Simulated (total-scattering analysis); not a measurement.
# Structure factor of liquid Pd

The sample is liquid Pd at 1250 K, 600 atoms in a periodic box. The method: classical molecular dynamics, EAM universal-3 functions (Foiles, Baskes and Daw, Phys. Rev. B 33, 7983 (1986)). The density is 11.14 g/cm³. All curves are averages over 8.4 ps. How it was made: 600 atoms placed at random at 10.5 g/cm³, melted at 2470 K for 8 ps, cooled at 50 K/ps. This is an undercooled liquid, since Pd melts at about 1828 K.

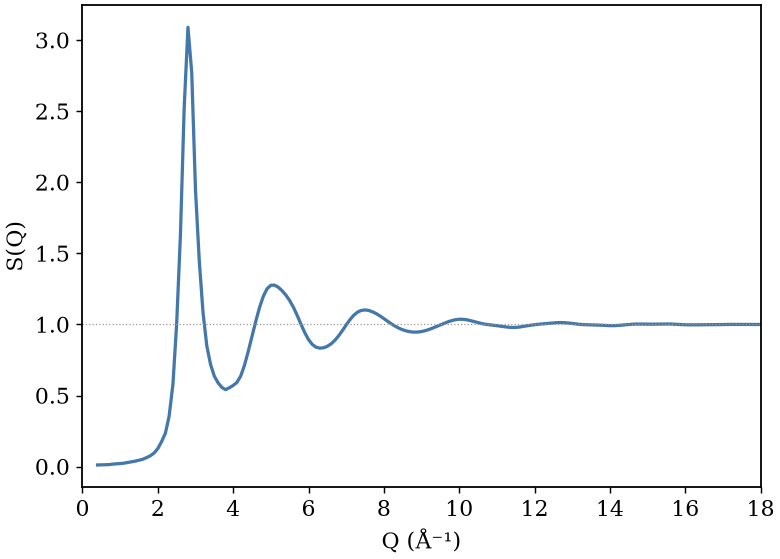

S(Q) has its highest peak at Q = 2.82 Å⁻¹, where it reaches about 3.1. With a single element every pair has the same weight, so X-rays and neutrons give the same S(Q). The nearest neighbours lie 2.67 Å apart, so the product of peak position and distance is 7.5. Close-packed liquid metals have 7.3 to 7.8. Further peaks follow at 5.1 and 7.5 Å⁻¹, lower and lower as S(Q) settles to 1.

Unless a measurement is named, the values are calculated.

Cost of the run (LAMMPS, dynamics of 46279 steps in all, Pd, 600 atoms): 26 s of wall time on 1 thread of Arm Neoverse V2, shared host.
